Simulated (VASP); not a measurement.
# Ti2O3 (Tistarite): the relaxed cell at several levels, part 4 of 4

Aim: relax Ti2O3 (Tistarite) at several levels and hold each cell against experiment. The start is a cell from a database of measured crystal structures.

VASP 6.6.1, plane waves and PAW; the level of theory is named at each step.

Still holding for the runs below: This run has no spin polarisation, although Ti can carry a moment. The k-mesh is coarse for a metal.

So far. Step 7 (Relaxation with vdW-DF-cx): It ends at 10.27 Å³/atom, -1.7 % from the start, with 0.05 GPa left. The conventional cell has a = 5.059 and c = 13.900 Å. Step 8 (Relaxation with optB86b-vdW): It ends at 10.36 Å³/atom, -0.7 % from the start, with -0.03 GPa left. The conventional cell has a = 5.076 and c = 13.933 Å.

The database entry behind the starting cell differs from later determinations by our own check (about 0.2 % off), so it need not match the best structure at ambient conditions.

### 9. Relaxation with r2SCAN + D4

This step: r2SCAN with D4, no spin polarisation; plane waves and PAW (Ti_sv, O) (VASP 6.6.1).

A dispersion term adds the long-range attraction that semilocal functionals lack. D4 lets the coefficients depend on atomic charges too.

INCAR

```
SYSTEM = Ti2O3
PREC = Accurate
ENCUT = 560
EDIFF = 1E-06
NELM = 100
ISMEAR = -1
SIGMA = 0.05
LREAL = .FALSE.
ALGO = Normal
METAGGA = R2SCAN
IVDW = 13
VDW_S6 = 1
VDW_S8 = 0.6018749
VDW_A1 = 0.51559235
VDW_A2 = 5.77342911
LASPH = .TRUE.
NBANDS = 52
LORBIT = 11
LWAVE = .FALSE.
LCHARG = .FALSE.
KPAR = 8
IBRION = 2
NSW = 60
ISIF = 3
EDIFFG = -0.01
```

POSCAR

```
Ti2O3
1.0
    2.5745000000      1.4863882680      4.5473333333
   -2.5745000000      1.4863882680      4.5473333333
    0.0000000000     -2.9727765361      4.5473333333
Ti O
4 6
Direct
    0.3450000000      0.3450000000      0.3450000000
    0.1550000000      0.1550000000      0.1550000000
    0.6550000000      0.6550000000      0.6550000000
    0.8450000000      0.8450000000      0.8450000000
    0.5670000000      0.9330000000      0.2500000000
    0.2500000000      0.5670000000      0.9330000000
    0.9330000000      0.2500000000      0.5670000000
    0.4330000000      0.0670000000      0.7500000000
    0.7500000000      0.4330000000      0.0670000000
    0.0670000000      0.7500000000      0.4330000000
```

KPOINTS

```
Automatic mesh
0
Gamma
5 5 5
0 0 0
```

The projector-augmented-wave data sets are Ti_sv and O (PBE family, release 64).

Command:

```bash
$ mpirun -np 8 vasp_std
```

The log of the run:

```text
[... set-up lines as in an earlier step ...]
 entering main loop
       N       E                     dE             d eps       ncg     rms          rms(c)
[... 16 cycles as in an earlier step ...]
   1 F= -.12023673E+03 E0= -.12022721E+03  d E =-.120237E+03
[...]
2 F= -.12023790E+03 E0= -.12022807E+03  d E =-.116354E-02
[...]
3 F= -.12026331E+03 E0= -.12025366E+03  d E =-.265797E-01
[...]
4 F= -.12027147E+03 E0= -.12026092E+03  d E =-.816028E-02
[...]
5 F= -.12027462E+03 E0= -.12026300E+03  d E =-.113126E-01
[...]
6 F= -.12027464E+03 E0= -.12026291E+03  d E =-.113287E-01
[...]
7 F= -.12027496E+03 E0= -.12026279E+03  d E =-.317484E-03
 trial-energy change:   -0.000317  1 .order   -0.000335   -0.000571   -0.000099
 step:   1.4334(harm=  1.3404)  dis= 0.00212  next Energy=  -120.274972 (dE=-0.332E-03)
 reached required accuracy - stopping structural energy minimisation
```

Elapsed: 8.6 min, on 8 MPI ranks of AMD EPYC 7R43, shared host; peak memory 2.6 GiB; 64 min of CPU time.

Parts of OUTCAR (step 9):

```text
  Edisp (eV):   -0.86734

  Total      -0.06729    -0.06729    -0.03606     0.00000     0.00000     0.00000
  in kB      -1.04634    -1.04634    -0.56076     0.00000     0.00000     0.00000
  external pressure =       -0.88 kB  Pullay stress =        0.00 kB

 POSITION                                       TOTAL-FORCE (eV/Angst)
 -----------------------------------------------------------------------------------
     -0.00000     -0.00000      4.74851         0.000000     -0.000000      0.007187
     -0.00000     -0.00000      2.14080         0.000000      0.000000     -0.007187
     -0.00000     -0.00000      9.03011         0.000000      0.000000     -0.007187
     -0.00000     -0.00000     11.63782         0.000000     -0.000000      0.007187
     -0.94465      1.46926      8.03753         0.004373     -0.000000     -0.000000
     -0.80009     -1.55272      8.03753        -0.002187      0.003787     -0.000000
      1.74474      0.08346      8.03753        -0.002187     -0.003787      0.000000
      0.94465     -1.46926      5.74109        -0.004373      0.000000      0.000000
      0.80009      1.55272      5.74109         0.002187     -0.003787      0.000000
     -1.74474     -0.08346      5.74109         0.002187      0.003787     -0.000000
 -----------------------------------------------------------------------------------
    total drift:                                0.000000     -0.000000      0.000000

  FREE ENERGIE OF THE ION-ELECTRON SYSTEM (eV)
  ---------------------------------------------------
  free  energy   TOTEN  =      -120.2749576689 eV

  energy  without entropy=     -120.2506278060  energy(sigma->0) =     -120.26279274

[... 2 parts as in an earlier step ...]

[... 2 further parts left out ...]
[key lines of the parts left out:]
E-fermi :   9.0534
```

It ends at 10.30 Å³/atom, -1.3 % from the start, with -0.09 GPa left. The conventional cell has a = 5.090 and c = 13.779 Å. Against plain r2SCAN, the dispersion term moves a by -0.2 % and c by -0.2 %.

### 10. The cells as a table

This step: relaxed cells at several levels; plane waves and PAW (VASP 6.6.1).

Derived from the runs above.

Lengths are those of the conventional cell; cost is the wall time of each run, as given at its step, times its ranks, without the set-up around it. Results by level, by row:

| level | volume (Å³/atom) | change from the start (%) | a (Å) | c (Å) | cost (core minutes) |
| --- | --- | --- | --- | --- | --- |
| LDA | 9.95 | -4.7 | 4.997 | 13.79 | 24.3 |
| PBEsol | 10.2 | -2.4 | 5.041 | 13.9 | 18.7 |
| r2SCAN | 10.38 | -0.6 | 5.102 | 13.81 | 76.7 |
| r2SCAN + rVV10 | 10.31 | -1.3 | 5.091 | 13.78 | 107 |
| optB88-vdW | 10.46 | 0.2 | 5.095 | 13.96 | 78.5 |
| vdW-DF-cx | 10.27 | -1.7 | 5.059 | 13.9 | 71.5 |
| optB86b-vdW | 10.36 | -0.7 | 5.076 | 13.93 | 58.1 |
| r2SCAN + D4 | 10.3 | -1.3 | 5.09 | 13.78 | 68.4 |

### 11. Results

```yaml
volume_lda: 9.946 Å³/atom
volume_pbesol: 10.20 Å³/atom
volume_r2scan: 10.38 Å³/atom
volume_r2scan_rvv10: 10.31 Å³/atom
volume_optb88_vdw: 10.46 Å³/atom
volume_vdw_df_cx: 10.27 Å³/atom
volume_optb86b_vdw: 10.36 Å³/atom
volume_r2scan_d4: 10.30 Å³/atom
```

For Ti2O3 (Tistarite) the levels give volumes between 9.946 Å³/atom (LDA) and 10.46 Å³/atom (optB88-vdW), a spread of 5.2 %, while the cost of the finished runs spans a factor of 5.8. Only c has a measured value here, so the levels are not ranked on the whole cell. The costs hold the number of ionic steps as well as the price of the functional. The closing table has room for seven levels; optB86b-vdW stands in the table of levels alone. Adding rVV10 to r2SCAN changes the volume by -0.7 % (a by -0.2 % and c by -0.2 %). Adding D4 to r2SCAN changes the volume by -0.7 % (a by -0.2 % and c by -0.2 %). Within 0.02 Å all end in space group R-3c; the runs can't lower the symmetry of the start. The k-sampling is coarse for a metal, so the Fermi level, pressures and the shape of the cell carry errors. Magnetism was not tested. Each is a single relaxation on the plane waves of the start cell, so larger changes of volume carry a basis-set error that was not tested here.

Comparison with the measured values:

| quantity | measured | LDA | PBEsol | r2SCAN | r2SCAN + rVV10 | optB88-vdW | vdW-DF-cx | r2SCAN + D4 |
| --- | --- | --- | --- | --- | --- | --- | --- | --- |
| lattice constant c (Å) | 13.61 | 13.795 (+1.4 %) | 13.900 (+2.1 %) | 13.808 (+1.5 %) | 13.779 (+1.2 %) | 13.965 (+2.6 %) | 13.900 (+2.1 %) | 13.779 (+1.2 %) |

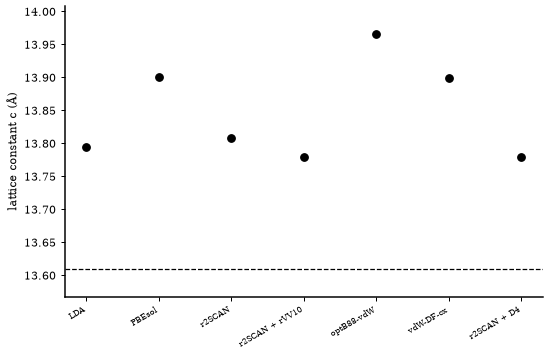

The lattice constant c by level; the dashed line is the measured value.

Measured values from pmc:7747712 (2020).

**Verdict.** For the lattice constant c, of the levels listed nearest comes r2SCAN + D4 (+1.2 %, fair agreement) and farthest optB88-vdW (+2.6 %, a clear miss). The grades are ours: good and fair within 0.8 and 2 % for the lattice constant c. For lattice constants the calculation has a static lattice, without zero-point motion or thermal expansion (measured at up to 300 K). As a rule both would widen the computed cell, so the excess over experiment is if anything larger than shown.

[Lines on the potential files, build, host, timing and source positions are cut from VASP's logs without a mark.]

[Logs are printed without paths, hosts, clocks, repeated set-up lines and the standing remarks that a program may print on its own settings, such as how far it seeks lower states.]

[Hosts, paths, dates, database ids (printed as entryN), source tags and the programs' standing remarks are cut or masked in the printed files.]

[A measured line is paired with the nearest computed mode of its activity, which favours agreement.]

[In band tables of VASP the shares of atoms and orbitals are scaled to a sum of 1 inside the atoms' spheres.]
